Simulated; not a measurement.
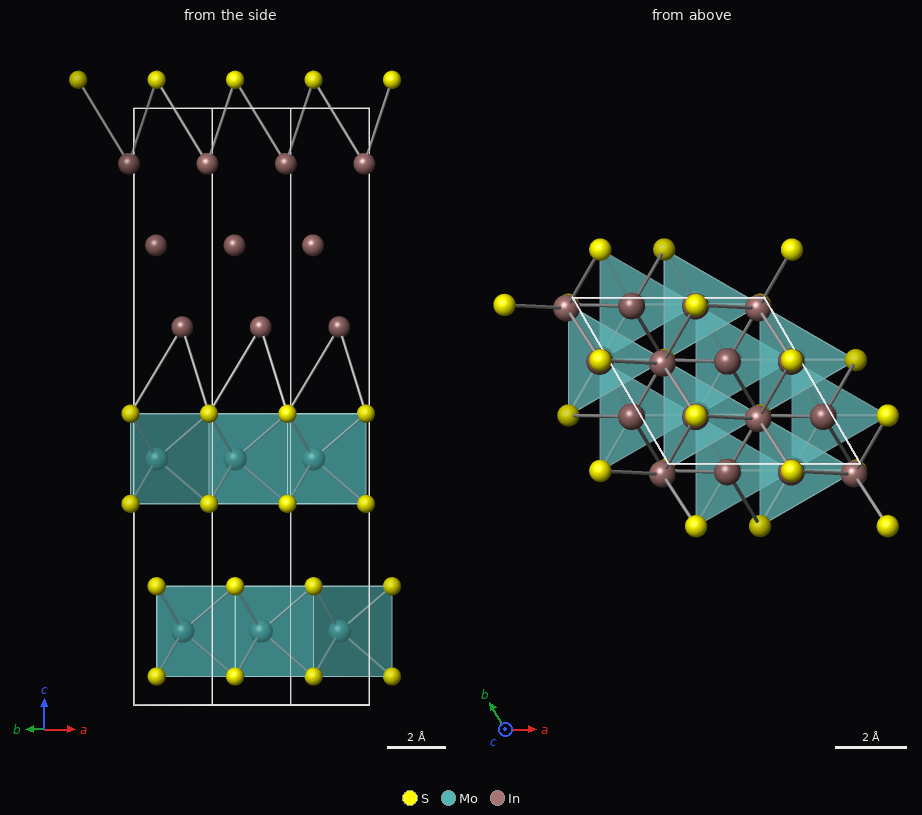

A polyhedral picture of a periodic stack of two materials, seen from the side and from above; the box is the simulation cell in a reduced setting, and 1×1 cells are drawn in the plane (a layer on the cell's face shows at both ends).

### What are the two materials, and along which planes are they stacked?

MoS2 (0 0 1) (R3m, 18 atoms) and In (1 0 1) (I4/mmm, 9 atoms).

### Give the in-plane cell and the period of the stack.

The in-plane vectors are 5.46 and 5.46 Å long, those of MoS2, to which In is strained; the stack repeats after 20.8 Å.

The atoms and the stacking vector were relaxed with DFT PBE+D3(BJ), scalar-relativistic, plane waves, PAW, the in-plane cell held. The two parents, named as they started, are listed structures, not always the stable forms, and thin layers can change their stacking on relaxation.

The PBE+D3(BJ) cell relaxation behind this (27 atoms in its input) took 20 min of wall time on 8 threads of AMD EPYC 7R43 (Zen 3), with a peak memory of 5.6 GiB. The host was shared with other jobs. The program was a development build.
